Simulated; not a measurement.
Single-point calculation of Ti$_{2}$Zn (charge +0.25)

- system: Ti$_{2}$Zn (I4/mmm, 3 atoms in the cell, total charge +0.25)
- method: DFT PBEsol, scalar-relativistic, plane waves, PAW, no spin polarisation

The structure derives from a Materials Project entry. Figures and captions count atoms from 1; the log counts them from 0 in places.

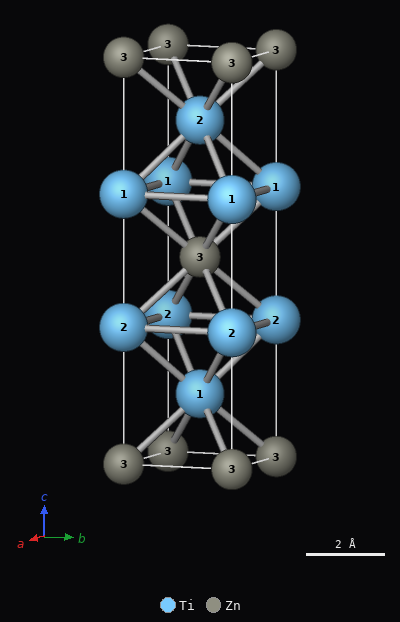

*The structure (ball-and-stick view of the cell 2 times as large as that of the calculation, set on its symmetry axes, seen slightly off an axis; atoms are numbered from 1 in the order of the input).*

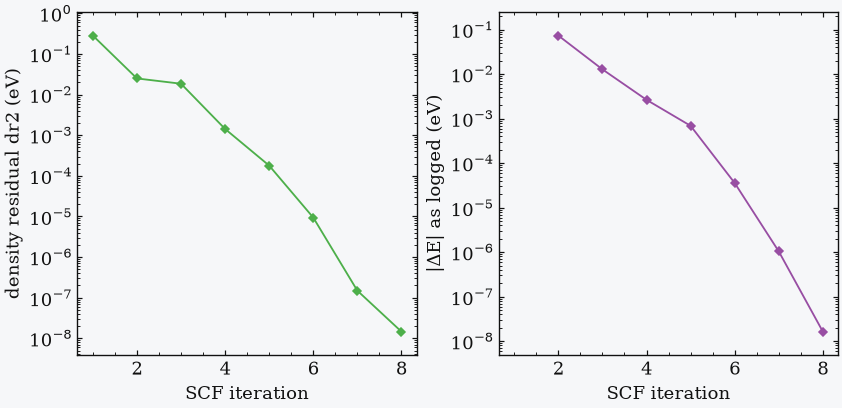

*Convergence of the self-consistent field: density residual dr2 and size of the energy change against the SCF iteration.*

The residual falls at every step.

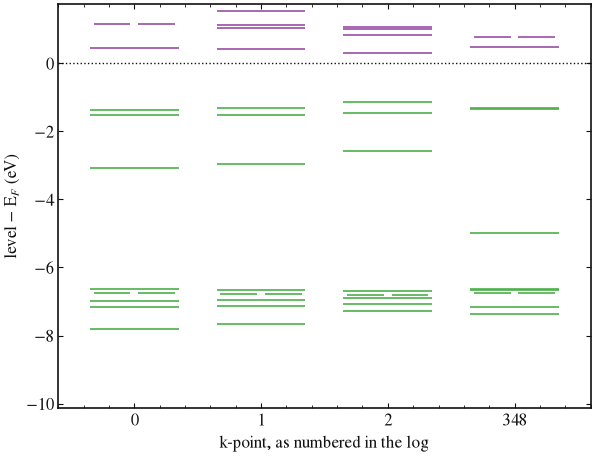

*Kohn–Sham levels near the Fermi level (dotted) at the few k-points that the log prints; levels within 0.02 eV of each other stand side by side.*

The system is metallic on the full mesh.

The input that produced these results follows, with the program's output.

**The input**
```yaml
crystal:
  lattice:
    - [-1.51051266, 1.51051266, 5.292171]
    - [1.51051266, -1.51051266, 5.292171]
    - [1.51051266, 1.51051266, -5.292171]
  atoms:
    - { symbol: Ti, position: [0.66373998, 0.66373998, 0.0] }
    - { symbol: Ti, position: [0.33626002, 0.33626002, 0.0] }
    - { symbol: Zn, position: [0.0, 0.0, 0.0] }
total_charge: 0.25
basis:
  ecutwfc: 420
  fft_grid_basis: typed
kpoints:
  mp_grid: { grid: [16, 16, 16] }
hamiltonian:
  xc: pbesol
scf:
  occupations: { method: gaussian, width: 0.05 }
output:
  forces: true
  stress: true
  eigenvalues: true
  bader: true
  write_density: true
  volumetric_format: npy
```

Run as:
```bash
dft run input.yaml --threads 1 --pin off --max-ram 2560MiB --backend cpu --events-out ev --progress --plain --runs-dir out
```

**What the program printed**
```
Engine: dft, aarch64-unknown-linux-gnu
Pseudopotentials: kind: paw
Pseudopotential: Ti, paw, valence charge 12, recommended cutoff 420 eV (normal), Ti.paw
Pseudopotential: Zn, paw, valence charge 12, recommended cutoff 420 eV (normal), Zn.paw
Functional definition: PBEsol
  exchange = pbesol_x
  correlation = pbesol_c
Crystal: 3 atoms, lattice volume = 48.299 Å³
Basis set: ecut = 420 eV, 925 PW (Γ), exchange–correlation on 80×80×80 points (8 copies of the dense FFT grid, shifted against one another)
Bands: 22, of which v1, the nominal top of the filled ones, is band 18 counted from 1 (17 counted from 0)
Symmetry: 16 space group operations
Space group: I4/mmm (ITA 139), of the structure as read, at distance tolerance 3.6e-5 Å
k-points: 349 of 4096
Non-local potential: Ti, projectors of the file, l = 0: 3, l = 1: 2, l = 2: 3, l = 3: 1
Non-local potential: Zn, projectors of the file, l = 0: 2, l = 1: 2, l = 2: 3, l = 3: 1
PAW form: soft (Blöchl's): semilocal exchange-correlation on the pseudo side does not see the compensation charge
PAW frozen core: Ti, regenerated for the run's functional, and the local potential with it (the file was generated under x = pbe(κ = 0.804, μ = 0.2195149727645171), c = pbe(β = 0.06672455060314922))
PAW frozen core: Zn, regenerated for the run's functional, and the local potential with it (the file was generated under x = pbe(κ = 0.804, μ = 0.2195149727645171), c = pbe(β = 0.06672455060314922))
PAW one-centre angular grid: Ti, 590 points (default); XC on 64 Gauss nodes
PAW one-centre angular grid: Zn, 590 points (default); XC on 64 Gauss nodes
Initial density: superposition of atomic densities (neutral atoms scaled as one to the charged cell's electrons: chi_scale 0, normalization atom), corrected by the library's trained network
Initial wavefunctions: pseudopotential atomic-orbital guess
Functional: x = pbesol(κ = 0.804, μ = 0.12345679012345678), c = pbesol(β = 0.046)
SCF iter   1: F=—  HF=-8232.479683 eV  |F-HF|=—  |Δ(HF+E_count)|=         —  Δρ=2.87e-2  dr2=2.85e-1  ethr=1.77e-3  ⟨swp⟩=4.9  Hψ=32832  notcnv=0
preconditioner: auto → Kerker (q_TF=auto, 2.595 Å⁻¹)  [metal: Δε(μ)=0.013 eV  Ē_g=5.986 eV  σ=0.050 eV  W_gap=0.15  n_scr=12 (ndim 8)  ℏωp=23.7 eV  f_vac=0.000  D(μ)=2.64/eV (n_scr^D=24)]
SCF iter   2: F=—  HF=-8232.406190 eV  |F-HF|=—  |Δ(HF+E_count)|=   7.35e-2  Δρ=5.69e-3  dr2=2.51e-2  ethr=7.96e-4  ⟨swp⟩=2.0  Hψ=15285  notcnv=0  defer=66
SCF iter   3: F=—  HF=-8232.393367 eV  |F-HF|=—  |Δ(HF+E_count)|=   1.28e-2  Δρ=4.90e-3  dr2=1.86e-2  ethr=7.02e-5  ⟨swp⟩=2.0  Hψ=12431  notcnv=0  defer=66
SCF iter   4: F=—  HF=-8232.390718 eV  |F-HF|=—  |Δ(HF+E_count)|=   2.65e-3  Δρ=1.98e-3  dr2=1.43e-3  ethr=5.20e-5  ⟨swp⟩=2.0  Hψ=12427  notcnv=0  defer=66
SCF iter   5: F=—  HF=-8232.391408 eV  |F-HF|=—  |Δ(HF+E_count)|=   6.90e-4  Δρ=5.36e-4  dr2=1.79e-4  ethr=3.99e-6  ⟨swp⟩=2.0  Hψ=12259  notcnv=0  defer=66
SCF iter   6: F=—  HF=-8232.391372 eV  |F-HF|=—  |Δ(HF+E_count)|=   3.58e-5  Δρ=1.38e-4  dr2=9.40e-6  ethr=5.00e-7  ⟨swp⟩=2.0  Hψ=9151  notcnv=0  defer=66
SCF iter   7: F=—  HF=-8232.391373 eV  |F-HF|=—  |Δ(HF+E_count)|=   1.04e-6  Δρ=1.67e-5  dr2=1.49e-7  ethr=2.63e-8  ⟨swp⟩=2.0  Hψ=10861  notcnv=0  defer=66
SCF iter   8: F=-8232.391373 eV  HF=-8232.391373 eV  |F-HF|=8.66e-9  |Δ(HF+E_count)|=   1.64e-8  Δρ=4.99e-6  dr2=1.46e-8  ethr=2.80e-10  ⟨swp⟩=5.6  Hψ=30327  notcnv=0
SCF 1 converged in 8 iterations: F = -8232.391373 eV  dr2 = 1.46e-8
  greatest PAW one-centre occupation: 0.999 electrons in one spin orbital (limit 2), on the Ti atom at site 1 (counted from 0), in its partial waves of l = 0
SCF converged after 8 iterations
Free energy (F): -8232.391373 eV
Harris-Foulkes:  -8232.391373 eV  (|F-HF|=8.66e-9)
Internal energy: -8232.388024 eV  (E = F + TS)
E sigma→0 (E₀):  -8232.389699 eV
Entropy (-TS):   -0.003349 eV (-1.116 meV/atom)
Fermi energy:    12.766847 eV
--- Per-component energies (eV) ---
  E_band       = -254.993964
  E_kinetic    = 670.882807
  E_local      = -3100.995216  (includes V_loc(G=0)·N_el)
  E_nonlocal   = 625.118630
  E_hartree    = 1284.092873
  E_xc         = -328.301579
  E_vxc        = -294.388670  (∫ρ·V_xc dr)
  E_paw        = -3827.851388  (= ΣΔE_a)
  E_vpaw       = -723.792955  (= ΣTr[D̂ρ^β])
  E_aug_tail   = -0.000121  (compensation charges beyond the density's cutoff)
  E_ewald      = -3556.410155
  E_core_change = 1.076124  (= ΣΔE_core)
  E_smearing   = -0.003349  (= −TS)
  E_closure    = -0.000000  (closes the sum)
  E_deformation_potential = 5.273187  (in the stress; not in F)
  Σ components = -8232.391373   (vs F -8232.391373, Δ=0.00e0)
--- Forces (eV/Å), atoms counted from 1 ---
  atom   1  Ti    -0.00000000    -0.00000000     0.03001819
  atom   2  Ti     0.00000000    -0.00000000    -0.03001819
  atom   3  Zn     0.00000000     0.00000000    -0.00000000
  max |Σ_I F_I| component: 5.20e-18 eV/Å
--- Stress (GPa, compression-positive) ---
        0.827871       0.000000      -0.000000
        0.000000       0.827871       0.000000
       -0.000000       0.000000       2.632777
  P = ⅓ Tr σ = 1.4295 GPa (14.295 kbar)
--- Band table (eV; the first three rows and the last of 349) ---
  k-point 0: bands = ["-43.9213", "-43.8000", "-20.4056", "-20.1770", "-20.1770", "-20.0350", "-19.9848", "-19.9848", "4.9600", "5.6029", "5.7810", "6.0119", "6.0119", "6.1225", "9.6869", "11.2412", "11.3991", "13.2067", "13.9339", "13.9339", "14.8276", "14.8419"]
  k-point 1: bands = ["-43.9171", "-43.8002", "-20.4029", "-20.1929", "-20.1876", "-20.0230", "-19.9980", "-19.9913", "5.0970", "5.6230", "5.8028", "5.9986", "6.0009", "6.1078", "9.8159", "11.2631", "11.4616", "13.1774", "13.8062", "13.8914", "14.2984", "14.8116"]
  k-point 2: bands = ["-43.9050", "-43.8009", "-20.3963", "-20.2245", "-20.2178", "-20.0340", "-20.0097", "-20.0023", "5.4809", "5.6829", "5.8684", "5.9621", "5.9702", "6.0751", "10.1805", "11.3195", "11.6353", "13.0777", "13.5971", "13.7887", "13.8403", "14.5635"]
  k-point 348: bands = ["-43.9189", "-43.8025", "-20.3691", "-20.1792", "-20.1792", "-20.0735", "-19.9825", "-19.9825", "5.4131", "5.5949", "6.0093", "6.0093", "6.0960", "6.1231", "7.7796", "11.4185", "11.4423", "13.2336", "13.5441", "13.5441", "14.8141", "15.2578"]
--- Bader charges: 3 sites ---
  site symbol  charge [e]  shift [e] shared [e]
     0     Ti      0.6235     0.0013     0.5756
     1     Ti      0.6235     0.0013     0.5756
     2     Zn     -0.9003     0.0026    -0.9013
  maxima off the nuclei: 2, with 0.0967 electrons
  on the straight line to a nucleus their density falls by 1.1e-3 of itself; PAW files or a low cutoff
  can make one that falls by little (a run on other files and one at a higher cutoff tell): if they did, read the shared
  charge, to which what the maxima have on the atom's side is counted
  estimated error of the sums over rays = 5.0e-4 e
```

**Results in brief**

```tsv
quantity	value
outcome	converged
space group (tolerance 0.01 Å)	I4/mmm (139)
electrons treated	35.750
free energy	−8232.3914 eV
Fermi energy	12.767 eV
gap on the k-point mesh	none (metallic)
pressure	1.43 GPa
largest force (length of the vector)	0.030 eV/Å
hardware	1 thread of Arm Neoverse V2, 24 GiB of memory available, shared host
wall time	41 s
peak memory	0.58 GiB
```
